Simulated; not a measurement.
# Phonons of Pt with PBEsol, PBE and RPBE

Pt, cubic, space group Fm3̄m (No. 225). Each set was computed at the lattice constants that its functional gives at zero pressure. All runs share their settings: phonons by linear response on a 4 × 4 × 4 mesh of wavevectors (a plane-wave cutoff of 420 eV and 24 × 24 × 24 k-points).

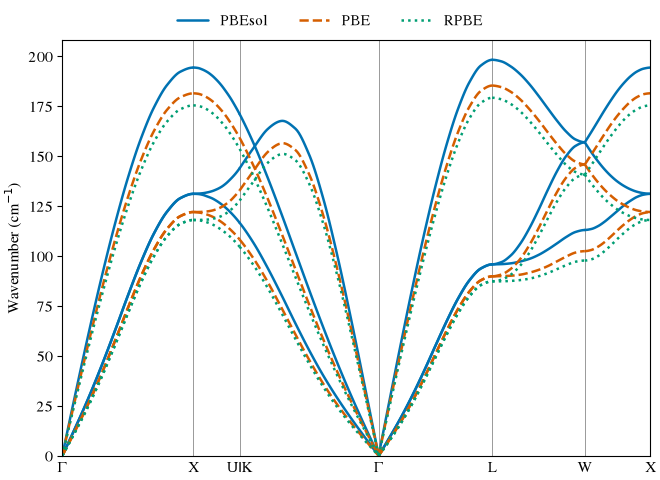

| functional | lattice constants | highest frequency on the path |
| --- | --- | --- |
| PBEsol | a = 3.918 Å | 198 cm⁻¹ |
| PBE | a = 3.970 Å | 185 cm⁻¹ |
| RPBE | a = 3.992 Å | 179 cm⁻¹ |

PBEsol has the smallest cell and the highest top frequency, RPBE the largest cell and the lowest: 5.8 % more volume goes with a top frequency 9.6 % lower. At X the lowest branch lies at 131 cm⁻¹ (PBEsol), 122 cm⁻¹ (PBE) and 118 cm⁻¹ (RPBE).

Run times and hardware (DFPT phonons, Pt, 1 atom, k-mesh 24×24×24, cutoff 420 eV, q-mesh 4×4×4), on shared hosts:

| level | hardware | wall time |
| --- | --- | --- |
| PBEsol | 4 threads of Intel Xeon Platinum 8375C at 2.90GHz (Ice Lake) | 4.8 min |
| PBE | 4 threads of Arm Neoverse V1 | 6 min |
| RPBE | 4 threads of Arm Neoverse V2 | 4.6 min |
